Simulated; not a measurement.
**Energy of Ti$_{3}$Al along a strain of the cell**

System: Ti$_{3}$Al (P6₃/mmc, 8 atoms in the cell).
Method: DFT PBEsol, scalar-relativistic, plane waves, PAW, PAW set soft_1, no spin polarisation.

The 6 runs differ only in the geometry, by a strain of the cell at fixed fractional positions. Against run 4, the strain is εxx = −0.26 η, εyy = −0.26 η and εzz = η. The structure derives from an entry of the Crystallography Open Database.

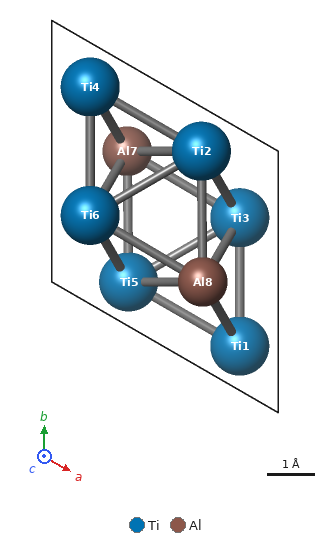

Figure 1. The structure of run 4 (ball-and-stick view of the cell of the calculation, along the c axis; atoms are numbered from 1 in the order of the input).

## Input of run 4
```yaml
crystal:
  lattice:
    - [5.6303, 0.0, 0.0]
    - [-2.81515, 4.8759828309, 0.0]
    - [0.0, 0.0, 4.7916]
  atoms:
    - { symbol: Ti, position: [0.8303330959, 0.1696669041, 0.25] }
    - { symbol: Ti, position: [0.6606661917, 0.8303330959, 0.75] }
    - { symbol: Ti, position: [0.8303330959, 0.6606661917, 0.25] }
    - { symbol: Ti, position: [0.1696669041, 0.8303330959, 0.75] }
    - { symbol: Ti, position: [0.3393338083, 0.1696669041, 0.25] }
    - { symbol: Ti, position: [0.1696669041, 0.3393338083, 0.75] }
    - { symbol: Al, position: [0.3333333333, 0.6666666667, 0.25] }
    - { symbol: Al, position: [0.6666666667, 0.3333333333, 0.75] }
basis:
  ecutwfc: 520.0
kpoints:
  mp_grid: { grid: [9, 9, 10] }
hamiltonian:
  xc: pbesol
  pseudopotentials: { kind: paw, paw: { folder: soft_1 } }
scf:
  occupations: { method: gaussian, width: 0.15 }
output:
  forces: true
  stress: true
  eigenvalues: true
```

Command:
```bash
dft run input.yaml --threads 4 --pin off --max-ram 8192MiB --backend cpu --events-out ev --progress --plain --runs-dir out
```

Run 3 differs from it as follows:
```diff
-    - [5.6303, 0.0, 0.0]
-    - [-2.81515, 4.8759828309, 0.0]
-    - [0.0, 0.0, 4.7916]
+    - [5.744, 0.0, 0.0]
+    - [-2.872, 4.9744499193, 0.0]
+    - [0.0, 0.0, 4.4231]
```

## Results, with one run withheld

| run | strain parameter η (%) | free energy per atom, from the lowest run given (meV) | pressure (GPa) |
| --- | --- | --- | --- |
| 1 | −15.3840 | 132.51 | 11.59 |
| 2 | −11.5373 | 48.84 | 6.87 |
| 3 | −7.6907 | ? | ? |
| 4 | 0.0000 | 0.00 | −2.25 |
| 5 | 3.8467 | 46.43 | −3.67 |
| 6 | 7.6925 | 117.42 | −4.34 |

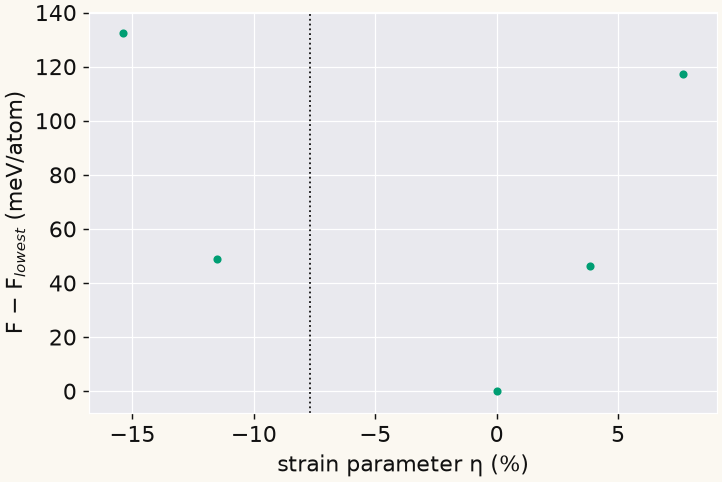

Figure 2. Free energy per atom of the runs given; the dotted line marks run 3.

Fit the runs given and predict run 3.

A cubic polynomial in the coordinate, fitted to the 5 runs given, misses them by at most 0.76 meV per atom. With x = η + 3.0764, it reads F = −14.534 + 1.7878 x + 1.0407 x² − 0.0061891 x³ (meV per atom). At run 3 it gives −0.02 meV per atom, and the run itself gives 0.42. The fit has its minimum at η = −3.9289 %.

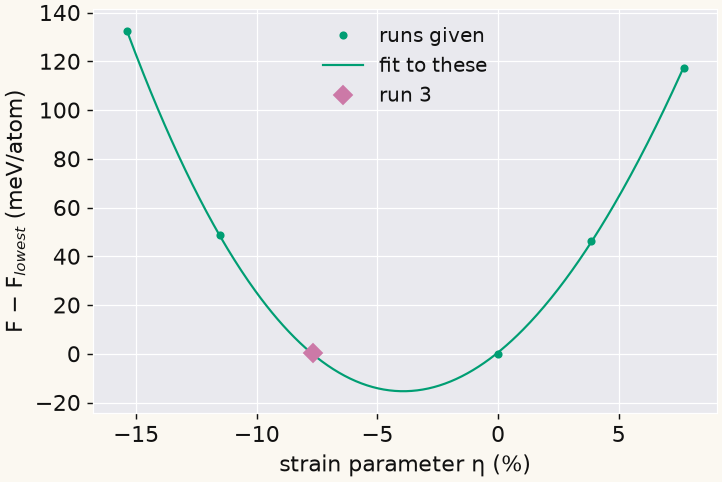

Figure 3. The fit and the withheld run.

## Output, shortened to warnings, some set-up lines, iterations and results (run 3)
```
Warning: [file] the record states the generating functional pbe (its physics header spells it `PBE`), which answers neither for hamiltonian.xc's functional nor for the pbesol family's — results may be inconsistent (PPs are generated against a specific XC)
Warning: [file] the record states the generating functional pbe (its physics header spells it `PBE`), which answers neither for hamiltonian.xc's functional nor for the pbesol family's — results may be inconsistent (PPs are generated against a specific XC)
Basis set: ecut = 520 eV, 3449 PW (Γ), exchange–correlation on 90×90×72 points (8 copies of the dense FFT grid, shifted against one another)
Symmetry: 24 space group operations
k-points: 72 of 810
Initial density: superposition of atomic densities (chi_scale 0.1, normalization cell, long waves kept (reshape's long-wave potential 0.00 eV rms))
[...]
SCF iter   1: F=—  HF=-15896.101076 eV  |F-HF|=—  |Δ(HF+E_count)|=         —  Δρ=5.64e-2  dr2=4.08e0  ethr=3.10e-3  ⟨swp⟩=6.4  Hψ=11825  notcnv=0
SCF iter   2: F=—  HF=-15894.987662 eV  |F-HF|=—  |Δ(HF+E_count)|=    1.11e0  Δρ=2.48e-2  dr2=8.26e-1  ethr=3.10e-3  ⟨swp⟩=2.8  Hψ=5901  notcnv=0  defer=89
SCF iter   3: F=—  HF=-15894.710474 eV  |F-HF|=—  |Δ(HF+E_count)|=   2.77e-1  Δρ=6.68e-3  dr2=7.35e-2  ethr=1.06e-3  ⟨swp⟩=2.0  Hψ=4626  notcnv=0  defer=89
SCF iter   4: F=—  HF=-15894.686244 eV  |F-HF|=—  |Δ(HF+E_count)|=   2.42e-2  Δρ=1.17e-3  dr2=3.16e-3  ethr=9.42e-5  ⟨swp⟩=2.2  Hψ=4874  notcnv=0  defer=89
SCF iter   5: F=—  HF=-15894.684967 eV  |F-HF|=—  |Δ(HF+E_count)|=   1.28e-3  Δρ=1.92e-4  dr2=3.03e-5  ethr=4.06e-6  ⟨swp⟩=2.0  Hψ=4391  notcnv=0  defer=89
SCF iter   6: F=—  HF=-15894.684959 eV  |F-HF|=—  |Δ(HF+E_count)|=   7.98e-6  Δρ=5.63e-5  dr2=2.77e-6  ethr=3.88e-8  ⟨swp⟩=2.0  Hψ=4507  notcnv=0  defer=89
SCF iter   7: F=—  HF=-15894.684958 eV  |F-HF|=—  |Δ(HF+E_count)|=   9.45e-7  Δρ=1.30e-5  dr2=1.61e-7  ethr=3.55e-9  ⟨swp⟩=2.4  Hψ=6178  notcnv=0  defer=89
SCF iter   8: F=-15894.684958 eV  HF=-15894.684958 eV  |F-HF|=3.49e-9  |Δ(HF+E_count)|=   4.27e-8  Δρ=2.30e-6  dr2=5.04e-9  ethr=1.28e-10  ⟨swp⟩=10.1  Hψ=12061  notcnv=0
SCF 1 converged in 8 iterations: F = -15894.684958 eV  dr2 = 5.04e-9
SCF converged after 8 iterations
Free energy (F): -15894.684958 eV
Harris-Foulkes:  -15894.684958 eV  (|F-HF|=3.49e-9)
Internal energy: -15894.630193 eV  (E = F + TS)
E sigma→0 (E₀):  -15894.657575 eV
Entropy (-TS):   -0.054765 eV (-6.846 meV/atom)
Fermi energy:    12.766968 eV
--- Per-component energies (eV) ---
  E_band       = -914.474940
  E_kinetic    = 1742.324023
  E_local      = -5811.615509  (includes V_loc(G=0)·N_el)
  E_nonlocal   = 395.344504
  E_hartree    = 2372.712967
  E_xc         = -770.422748
  E_vxc        = -933.976734  (∫ρ·V_xc dr)
  E_paw        = -7019.652943  (= ΣΔE_a)
  E_vpaw       = -1051.973560  (= ΣTr[D̂ρ^β])
  E_aug_tail   = -0.000173  (compensation charges beyond the density's cutoff)
  E_ewald      = -6804.194899
  E_core_change = 0.874585  (= ΣΔE_core)
  E_smearing   = -0.054765  (= −TS)
  E_closure    = 0.000000  (closes the sum)
  Σ components = -15894.684958   (vs F -15894.684958, Δ=0.00e0)
--- Forces (eV/Å), atoms counted from 1 ---
  atom   1  Ti     0.01688791    -0.00975024     0.00000000
  atom   2  Ti     0.01688791     0.00975024     0.00000000
  atom   3  Ti    -0.00000000     0.01950047     0.00000000
  atom   4  Ti    -0.01688791     0.00975024     0.00000000
  atom   5  Ti    -0.01688791    -0.00975024     0.00000000
  atom   6  Ti     0.00000000    -0.01950047     0.00000000
  atom   7  Al     0.00000000     0.00000000     0.00000000
  atom   8  Al    -0.00000000    -0.00000000     0.00000000
  max |Σ_I F_I| component: 3.47e-18 eV/Å
--- Stress (GPa, compression-positive) ---
        0.515797      -0.000000       0.000000
        0.000000       0.515797       0.000000
        0.000000       0.000000       8.186260
  P = ⅓ Tr σ = 3.0726 GPa (30.726 kbar)
```

The program warns: the PAW datasets were made with another functional.

Cost: 6 timed runs behind this (PBEsol single point; inputs of 8 atoms) took 11 s of wall time each, on 4 threads of Arm Neoverse V1. The hosts were shared, and the program was a development build.
